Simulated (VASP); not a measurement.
## Mo under strain

How does the pressure of Mo answer to a change of volume? The bands are shown for each cell. All runs use PBE. Left out of this account: 1 further run (self-consistent run: a reference on another mesh). The start is a cell from a database of measured crystal structures.

Main program and level: VASP 6.6.1; PBE; plane waves and PAW (Mo_sv).

## Step 1: The structure

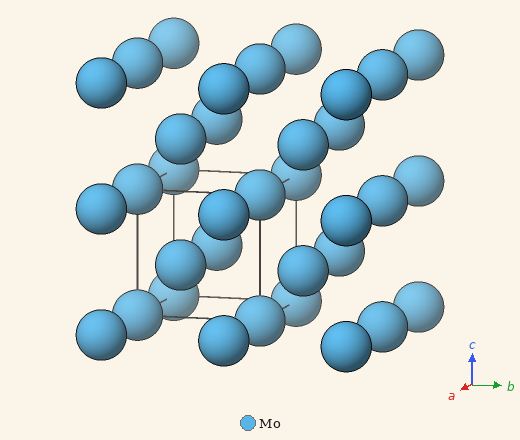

The starting structure, seen slightly off an axis (molybdenum blue). 2×2×2 cells are drawn. This picture shows the conventional cell, with its axes. Some periodic images of atoms are drawn too.

Coordinates:

```cif
data_structure
_symmetry_space_group_name_H-M 'P 1'
_symmetry_Int_Tables_number 1
_cell_length_a 2.7252
_cell_length_b 2.7252
_cell_length_c 2.7252
_cell_angle_alpha 109.471
_cell_angle_beta 109.471
_cell_angle_gamma 109.471
_cell_volume 15.58
loop_
_atom_site_label
_atom_site_type_symbol
_atom_site_fract_x
_atom_site_fract_y
_atom_site_fract_z
_atom_site_occupancy
Mo1 Mo 0.00000 0.00000 0.00000 1
```

## Step 2: Bands, cell as listed

The mesh alone shows little of the dispersion and can miss band extrema, so KPOINTS_OPT adds a path through the symmetry points after the self-consistent cycle. PBE, the usual starting point, adds the gradient of the density.

The input, INCAR:

```
SYSTEM = Mo
PREC = Accurate
ENCUT = 400
EDIFF = 1E-06
NELM = 100
ISMEAR = -1
SIGMA = 0.05
LREAL = .FALSE.
ALGO = Normal
GGA = PE
NBANDS = 18
LASPH = .TRUE.
LORBIT = 11
LWAVE = .FALSE.
LCHARG = .FALSE.
KPAR = 2
```

The input, POSCAR:

```
Mo
1.0
   -1.5734150000      1.5734150000      1.5734150000
    1.5734150000     -1.5734150000      1.5734150000
    1.5734150000      1.5734150000     -1.5734150000
Mo
1
Direct
    0.0000000000      0.0000000000      0.0000000000
```

The input, KPOINTS:

```
Automatic mesh
0
Gamma
17 17 17
0 0 0
```

The input, KPOINTS_OPT:

```
Line mode
16
Line-mode
Reciprocal
  0.00000000   0.00000000   0.00000000 GAMMA
  0.50000000  -0.50000000   0.50000000 H

  0.50000000  -0.50000000   0.50000000 H
  0.00000000   0.00000000   0.50000000 N

  0.00000000   0.00000000   0.50000000 N
  0.00000000   0.00000000   0.00000000 GAMMA

  0.00000000   0.00000000   0.00000000 GAMMA
  0.25000000   0.25000000   0.25000000 P

  0.25000000   0.25000000   0.25000000 P
  0.50000000  -0.50000000   0.50000000 H

  0.25000000   0.25000000   0.25000000 P
  0.00000000   0.00000000   0.50000000 N
```

PAW data sets: Mo_sv (PBE family, release 64).

The run is started by

```sh
> mpirun -np 2 vasp_std
```

Log:

```text
[banner, memory and clock lines left out]
running    2 mpi-ranks, on    1 nodes
 distrk:  each k-point on    1 cores,    2 groups
 distr:  one band on    1 cores,    1 groups

 POSCAR found type information on POSCAR Mo
 POSCAR found :  1 types and       1 ions
 LDA part: xc-table for (Slater+PW92), standard interpolation
 POSCAR, INCAR and KPOINTS ok, starting setup
 FFT: planning ... GRIDC
 FFT: planning ... GRID_SOFT
 FFT: planning ... GRID
 WAVECAR not read
 entering main loop
       N       E                     dE             d eps       ncg     rms          rms(c)
DAV:   1     0.851427124167E+02    0.85143E+02   -0.63583E+03  6100   0.661E+02
DAV:   2    -0.103749466016E+02   -0.95518E+02   -0.91463E+02  6758   0.226E+02
DAV:   3    -0.115883736292E+02   -0.12134E+01   -0.12092E+01  6816   0.253E+01
DAV:   4    -0.115908207186E+02   -0.24471E-02   -0.24470E-02  6642   0.131E+00
DAV:   5    -0.115908298861E+02   -0.91676E-05   -0.91676E-05  6614   0.732E-02    0.148E+01
DAV:   6    -0.110210543155E+02    0.56978E+00   -0.40987E-01  6186   0.742E+00    0.412E+00
DAV:   7    -0.109384640756E+02    0.82590E-01   -0.83563E-02  6486   0.331E+00    0.966E-01
DAV:   8    -0.109345462559E+02    0.39178E-02   -0.41489E-03  6330   0.588E-01    0.175E-01
DAV:   9    -0.109345779186E+02   -0.31663E-04   -0.90852E-05  7164   0.918E-02    0.774E-02
DAV:  10    -0.109345844066E+02   -0.64880E-05   -0.14645E-05  6488   0.373E-02    0.360E-03
DAV:  11    -0.109345850124E+02   -0.60578E-06   -0.16238E-07  3670   0.372E-03
   1 F= -.10934585E+02 E0= -.10932619E+02  d E =-.393243E-02
 Start KPOINTS_OPT (optional k-point list driver)
k-point batch [1-96\96]
       N       E                     dE             ncg
DAV:   1    -0.634258521528E+04   -0.54622E+05     3594
DAV:   2    -0.154294878278E+05   -0.90869E+04     3970
DAV:   3    -0.155393289104E+05   -0.10984E+03     4030
DAV:   4    -0.155395672687E+05   -0.23836E+00     3890
DAV:   5    -0.155395682646E+05   -0.99586E-03     3824
DAV:   6    -0.155395682720E+05   -0.73852E-05     3864
DAV:   7    -0.155395682721E+05   -0.15556E-06     2950
```

Wall time 10 s (2 MPI ranks of Intel Xeon Platinum 8488C (Sapphire Rapids), shared host); peak memory 0.29 GiB; 20 s of CPU time.

Lines that name or quote the potential files are left out of all logs, and their timing lines are given in words.

OUTCAR, selected parts (step 2):

```text
ion  position               nearest neighbor table
   1  0.000  0.000  0.000-

  LATTYP: Found a body centered cubic cell.
 ALAT       =     3.1468300000

 Subroutine GETGRP returns: Found 48 space group operations
 (whereof 48 operations were pure point group operations)

The static configuration has the point symmetry O_h .

 Found    165 irreducible k-points:

   k-points           NKPTS =    165   k-points in BZ     NKDIM =    165   number of bands    NBANDS=     18

   dimension x,y,z NGX =    18 NGY =   18 NGZ =   18
   dimension x,y,z NGXF=    36 NGYF=   36 NGZF=   36

   ENCUT  =  400.0 eV  29.40 Ry    5.42 a.u.   4.44  4.44  4.44*2*pi/ulx,y,z

   NELECT =      14.0000    total number of electrons

 k-points in reciprocal lattice and weights: Automatic mesh
   0.00000000  0.00000000  0.00000000       0.000
   0.05882353  0.00000000  0.00000000       0.002
   0.11764706  0.00000000  0.00000000       0.002
   0.17647059  0.00000000  0.00000000       0.002
   0.23529412  0.00000000  0.00000000       0.002
   0.29411765  0.00000000  0.00000000       0.002
   0.35294118  0.00000000  0.00000000       0.002
   0.41176471  0.00000000  0.00000000       0.002
   0.47058824  0.00000000  0.00000000       0.002
[...]
-0.47058824 -0.47058824  0.41176471       0.002
  -0.47058824  0.47058824  0.47058824       0.001

 average (electrostatic) potential at core
       1 -69.1357

 E-fermi :  12.6893

 k-point     1 :       0.0000    0.0000    0.0000
  band No.  band energies     occupation
    ...
      4     -21.8991      2.00000
      5       5.4000      2.00000
      6      11.2721      2.00000
      7      11.2721      2.00000
      8      11.2721      2.00000
      9      14.3105      0.00000
     10      14.3105      0.00000
     11      27.4848      0.00000
     12      27.4848      0.00000
     13      27.4848      0.00000
    ...

 k-point     2 :       0.0588    0.0000    0.0000
  band No.  band energies     occupation
    ...
      4     -21.8986      2.00000
      5       5.5542      2.00000
      6      11.1852      2.00000
      7      11.2584      2.00000
      8      11.4171      2.00000
      9      14.1811      0.00000
     10      14.3134      0.00000
     11      27.6013      0.00000
     12      27.7448      0.00000
     13      27.7918      0.00000
    ...

 k-point     3 :       0.1176    0.0000    0.0000
  band No.  band energies     occupation
    ...
      4     -21.8997      2.00000
      5       5.9912      2.00000
      6      10.9452      2.00000
      7      11.1948      2.00000
      8      11.8436      2.00000
      9      13.9065      0.00000
     10      14.3262      0.00000
     11      27.8704      0.00000
     12      28.4995      0.00000
     13      28.5352      0.00000
    ...

  Total        0.3164523      0.3164523      0.3164523     -0.0000000     -0.0000000      0.0000000
  in kB       32.5408606     32.5408606     32.5408606     -0.0000000     -0.0000000      0.0000000
  external PRESSURE =      32.5408606 kB  Pullay stress =       0.0000000 kB

  energy-cutoff  :      400.00
  volume of cell :       15.58
      direct lattice vectors                 reciprocal lattice vectors
    -1.573415000  1.573415000  1.573415000     0.000000000  0.317780115  0.317780115
     1.573415000 -1.573415000  1.573415000     0.317780115  0.000000000  0.317780115
     1.573415000  1.573415000 -1.573415000     0.317780115  0.317780115  0.000000000

 POSITION                                       TOTAL-FORCE (eV/Angst)
 -----------------------------------------------------------------------------------
      0.00000      0.00000      0.00000         0.000000      0.000000      0.000000
 -----------------------------------------------------------------------------------
    total drift:                                0.000000      0.000000      0.000000

  FREE ENERGIE OF THE ION-ELECTRON SYSTEM (eV)
  ---------------------------------------------------
  free  energy   TOTEN  =       -10.9345850124 eV

  energy  without entropy=      -10.9306525803  energy(sigma->0) =      -10.93261880

 total charge
# of ion       s       p       d       tot
------------------------------------------
    1        2.384   6.210   3.914  12.507

[... 3 further parts left out ...]
```

Spin-orbit coupling is off here; it would split degenerate levels. At this level the cell is under a pressure of 3.3 GPa, so at these settings it is away from equilibrium.

Numbers from this step:

```yaml
scf_cycles: 11
electrons: 14
bands: 18
irreducible_k_points: 165
symmetry_operations: 48
free_energy_toten: -10.93 eV
energy_at_zero_smearing: -10.93 eV
fermi_energy: 12.69 eV
pressure: 3.254 GPa
metallic: yes
```

Electronic bands along the path, in eV, zero at the Fermi level; # counts the bands kept:

| point | #1 | #2 | #3 | #4 | #5 | #6 |
| --- | --- | --- | --- | --- | --- | --- |
| Γ | -7.29 | -1.42 | -1.42 | -1.42 | 1.62 | 1.62 |
| H | -5.51 | -5.51 | 3.95 | 3.95 | 3.95 | 9.05 |
| N | -5.39 | -3.46 | 1.60 | 1.65 | 2.28 | 4.72 |
| Γ | -7.29 | -1.42 | -1.42 | -1.42 | 1.62 | 1.62 |
| P | -2.67 | -2.67 | -2.67 | 2.41 | 2.41 | 9.59 |
| H | -5.51 | -5.51 | 3.95 | 3.95 | 3.95 | 9.05 |
| jump to P | -2.67 | -2.67 | -2.67 | 2.41 | 2.41 | 9.59 |
| N | -5.39 | -3.46 | 1.60 | 1.65 | 2.28 | 4.72 |

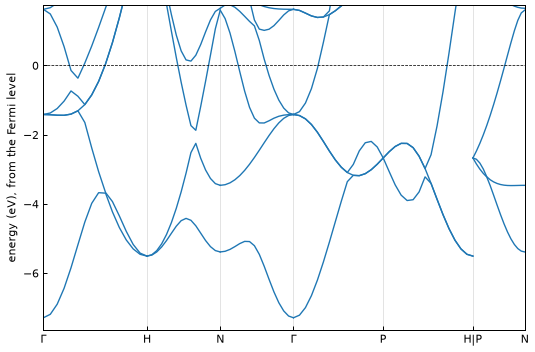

Electronic bands along the path.

There is no gap at this level.

## Step 3: Bands, volume times 1.04

The cell is expanded evenly, with fractional positions held.

INCAR is that of step 2.

The input, POSCAR:

```
Mo
1.0
   -1.5941202034      1.5941202034      1.5941202034
    1.5941202034     -1.5941202034      1.5941202034
    1.5941202034      1.5941202034     -1.5941202034
Mo
1
Direct
    0.0000000000      0.0000000000      0.0000000000
```

KPOINTS is that of step 2.

KPOINTS_OPT is that of step 2.

The run is started by

```sh
> mpirun -np 2 vasp_std
```

Log:

```text
[... set-up lines as in an earlier step ...]
 entering main loop
       N       E                     dE             d eps       ncg     rms          rms(c)
DAV:   1     0.833796263650E+02    0.83380E+02   -0.63887E+03  6108   0.659E+02
DAV:   2    -0.104187769183E+02   -0.93798E+02   -0.89924E+02  6752   0.224E+02
DAV:   3    -0.116202195720E+02   -0.12014E+01   -0.11965E+01  6914   0.251E+01
DAV:   4    -0.116227322457E+02   -0.25127E-02   -0.25126E-02  6650   0.132E+00
DAV:   5    -0.116227423023E+02   -0.10057E-04   -0.10055E-04  6682   0.763E-02    0.135E+01
DAV:   6    -0.110168102699E+02    0.60593E+00   -0.44412E-01  6180   0.767E+00    0.349E+00
DAV:   7    -0.109351578048E+02    0.81652E-01   -0.81037E-02  6466   0.323E+00    0.104E+00
DAV:   8    -0.109311650427E+02    0.39928E-02   -0.42354E-03  6366   0.595E-01    0.193E-01
DAV:   9    -0.109312135341E+02   -0.48491E-04   -0.98466E-05  7150   0.938E-02    0.774E-02
DAV:  10    -0.109312216641E+02   -0.81300E-05   -0.14383E-05  6494   0.352E-02    0.534E-03
DAV:  11    -0.109312222364E+02   -0.57226E-06   -0.13398E-07  3736   0.325E-03
   1 F= -.10931222E+02 E0= -.10929191E+02  d E =-.406308E-02
 Start KPOINTS_OPT (optional k-point list driver)
k-point batch [1-96\96]
       N       E                     dE             ncg
DAV:   1    -0.687457923318E+04   -0.54515E+05     3544
DAV:   2    -0.158611134192E+05   -0.89865E+04     3986
DAV:   3    -0.159711559410E+05   -0.11004E+03     4036
DAV:   4    -0.159714048567E+05   -0.24892E+00     3878
DAV:   5    -0.159714059765E+05   -0.11198E-02     3908
DAV:   6    -0.159714059855E+05   -0.89935E-05     3832
DAV:   7    -0.159714059856E+05   -0.16791E-06     2954
```

Wall time 11 s (2 MPI ranks); peak memory 0.29 GiB.

From OUTCAR (step 3):

```text
  LATTYP: Found a body centered cubic cell.
 ALAT       =     3.1882404068

The static configuration has the point symmetry O_h .

 Found    165 irreducible k-points:

   ENCUT  =  400.0 eV  29.40 Ry    5.42 a.u.   4.50  4.50  4.50*2*pi/ulx,y,z

   NELECT =      14.0000    total number of electrons

 E-fermi :  12.0440

 k-point     1 :       0.0000    0.0000    0.0000
  band No.  band energies     occupation
    ...
      4     -22.6075      2.00000
      5       4.9096      2.00000
      6      10.7215      2.00000
      7      10.7215      2.00000
      8      10.7215      2.00000
      9      13.6160      0.00000
     10      13.6160      0.00000
     11      26.7992      0.00000
     12      26.7992      0.00000
     13      26.7992      0.00000
    ...

 k-point     2 :       0.0588    0.0000    0.0000
  band No.  band energies     occupation
    ...
      4     -22.6077      2.00000
      5       5.0572      2.00000
      6      10.6396      2.00000
      7      10.7085      2.00000
      8      10.8584      2.00000
      9      13.4963      0.00000
     10      13.6185      0.00000
     11      26.9069      0.00000
     12      27.0466      0.00000
     13      27.0760      0.00000
    ...

  Total       -0.6802800     -0.6802800     -0.6802800      0.0000000      0.0000000      0.0000000
  in kB      -67.2628244    -67.2628244    -67.2628244      0.0000000      0.0000000      0.0000000
  external PRESSURE =     -67.2628244 kB  Pullay stress =       0.0000000 kB

  energy-cutoff  :      400.00
  volume of cell :       16.20
      direct lattice vectors                 reciprocal lattice vectors
    -1.594120203  1.594120203  1.594120203     0.000000000  0.313652634  0.313652634
     1.594120203 -1.594120203  1.594120203     0.313652634  0.000000000  0.313652634
     1.594120203  1.594120203 -1.594120203     0.313652634  0.313652634  0.000000000

 POSITION                                       TOTAL-FORCE (eV/Angst)
 -----------------------------------------------------------------------------------
      0.00000      0.00000      0.00000        -0.000000     -0.000000     -0.000000
 -----------------------------------------------------------------------------------
    total drift:                                0.000000      0.000000      0.000000

  FREE ENERGIE OF THE ION-ELECTRON SYSTEM (eV)
  ---------------------------------------------------
  free  energy   TOTEN  =       -10.9312222364 eV

  energy  without entropy=      -10.9271591556  energy(sigma->0) =      -10.92919070

 total charge
# of ion       s       p       d       tot
------------------------------------------
    1        2.370   6.196   3.854  12.419

[... 4 parts as in an earlier step ...]

[... 6 further parts left out ...]
```

This step gave:

| Item | Value |
| --- | --- |
| Fermi energy | 12.04 eV |
| pressure | -6.726 GPa |

Electronic bands along the path, in eV, zero at the Fermi level; # counts the bands kept:

| point | #1 | #2 | #3 | #4 | #5 | #6 |
| --- | --- | --- | --- | --- | --- | --- |
| Γ | -7.13 | -1.32 | -1.32 | -1.32 | 1.57 | 1.57 |
| H | -5.19 | -5.19 | 3.75 | 3.75 | 3.75 | 8.77 |
| N | -5.13 | -3.26 | 1.48 | 1.58 | 2.18 | 4.47 |
| Γ | -7.13 | -1.32 | -1.32 | -1.32 | 1.57 | 1.57 |
| P | -2.56 | -2.56 | -2.56 | 2.30 | 2.30 | 9.20 |
| H | -5.19 | -5.19 | 3.75 | 3.75 | 3.75 | 8.77 |
| jump to P | -2.56 | -2.56 | -2.56 | 2.30 | 2.30 | 9.20 |
| N | -5.13 | -3.26 | 1.48 | 1.58 | 2.18 | 4.47 |

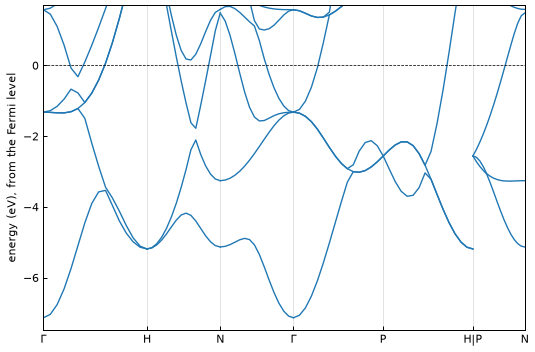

Electronic bands along the path.

 The pressure is -6.73 GPa.

For the pressure, step 2 gave 3.25 GPa; this run, with cell volume +4.0 %, gives -6.73 GPa.

(Continued in part 2 of 3.)

[Lines on the potential files, build, host, timing and source positions are cut from VASP's logs without a mark.]

[Logs are printed without paths, hosts, clocks, repeated set-up lines and the standing remarks that a program may print on its own settings, such as how far it seeks lower states.]

[Hosts, paths, dates, database ids (printed as entryN), source tags and the programs' standing remarks are cut or masked in the printed files.]

[A measured line is paired with the nearest computed mode of its activity, which favours agreement.]

[In band tables of VASP the shares of atoms and orbitals are scaled to a sum of 1 inside the atoms' spheres.]
